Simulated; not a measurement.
# CO2: single-point calculation

System: CO2.
Method: RKS wB97X-V/def2-TZVPP.

The geometry comes from this level: PBE0-D4/def2-TZVP.

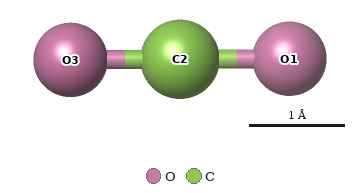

Fig. 1: The structure as given in the input (ball-and-stick view, seen on its broad side; atoms are numbered from 1 in the order of the input).

Input file
```yaml
crystal:
  periodic: [false, false, false]
  atoms:
    - {symbol: O, position_ang: [-0.229009, 1.570155, -0.592904]}
    - {symbol: C, position_ang: [0.618754, 2.194414, -0.113601]}
    - {symbol: O, position_ang: [1.466511, 2.818703, 0.365690]}
basis:
  gaussian: {orbitals: def2-TZVPP}
hamiltonian: {xc: {name: wB97X-V}}
```

Launched with:
```bash
dft run in.yaml --threads 8 --pin off --events-out ev --progress --plain --max-ram 19148MiB
```

Log
```
Functional definition: wB97X-V
  name "wB97X-V"
  cite "Mardirossian & Head-Gordon, Phys. Chem. Chem. Phys. 16, 9904 (2014) doi:10.1039/C3CP54374A"
  cite "Becke, J. Chem. Phys. 107, 8554 (1997) doi:10.1063/1.475007"
  cite "Vydrov & Van Voorhis, J. Chem. Phys. 133, 244103 (2010) doi:10.1063/1.3521275"
  parameter omega = 0.3/bohr
  parameter cx = 0.167
  parameter cx1 = 0.603
  parameter cx2 = 1.194
  parameter css0 = 0.556
  parameter css1 = -0.257
  parameter cos0 = 1.219
  parameter cos1 = -1.850
  parameter b = 6.0
  parameter c = 0.01
  exchange = spin_sum(e_x_unif_sr(omega)*poly(b97_u_x, 1 - cx, cx1, cx2)) + cx*exact_x_sr(omega) + exact_x_lr(omega)
  correlation = spin_sum(e_c_pw_same_spin*poly(b97_u_same, css0, css1))
      + integral(e_c_pw_opposite_spin*poly(b97_u_opposite, cos0, cos1)) + vv10(b, c)
482 factors; their error is unknown
93 factors; integrals over basis functions are off by at most 3.5e-5 eV
mean field evaluation 1: about -5128.9142 eV, gradient 4.6e1 eV
mean field evaluation 2: about -5127.9571 eV, gradient 5.4e1 eV
mean field evaluation 4: about -5132.1711 eV, gradient 7.2e-1 eV
mean field evaluation 8: about -5132.1884 eV, gradient 1.8e-1 eV
mean field evaluation 16: about -5132.1884 eV, gradient 9.3e-6 eV
mean field -5132.18842463 eV, -188.6044458829 hartree, gradient 9.3e-6 eV, S^2 0.000000; 0 other end points of the search recorded, 0 dependent functions left out
reference -5132.18842368 eV, -188.6044458480 hartree; 11, 11 occupied and 82, 82 virtual orbitals, 482 factors
Total energy: -5132.18842368 eV, -188.6044458480 hartree
```

Summary

```tsv
quantity	value
outcome	converged
total energy	−5132.1884 eV
SCF solution under orbital rotations	stable
hardware	8 threads of Arm Neoverse V1, 23 GiB of memory available, shared host
wall time	0.7 s (CPU time 3.8 s)
peak memory	0.65 GiB
```
